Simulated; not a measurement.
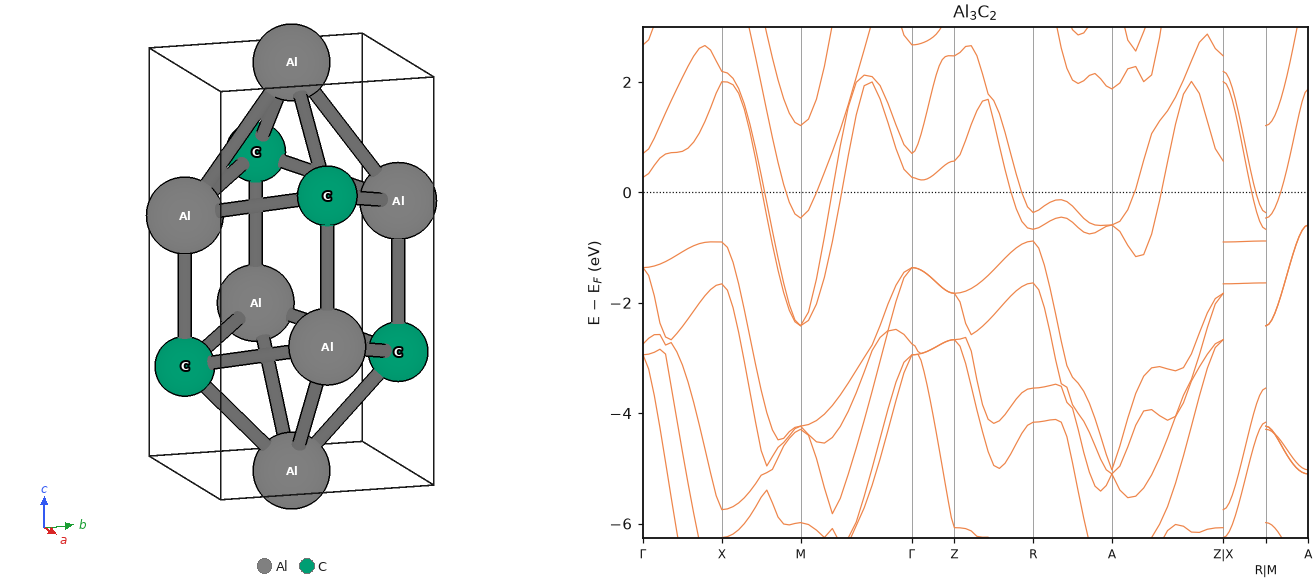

Band structure, beside the structure. Energies are counted from the Fermi level.

The material is Al₃C₂, space group P-4m2 (No. 115), 5 atoms in the cell.

Computed with an electronic-structure code: DFT PBE, scalar-relativistic, plane waves, PAW, no spin polarisation, 12×12×8 k mesh, 420 eV cutoff, Gaussian smearing of 0.1 eV.

> Does this material conduct, going by its bands?

A metal: 3 bands cross the Fermi level along this path.

> Which levels at A lie nearest to the Fermi level?

At A the nearest levels lie 0.59 eV below and 1.87 eV above the Fermi level.

The structure is an invented one, so it need not be a known or stable phase.

Cost: the PBE single point behind this (5 atoms in its input) took 3.4 min (wall time) on one thread of Intel Xeon at 2.7 GHz, with a peak memory of 0.46 GiB. The host was shared, so the time is rough. The program was a development build.
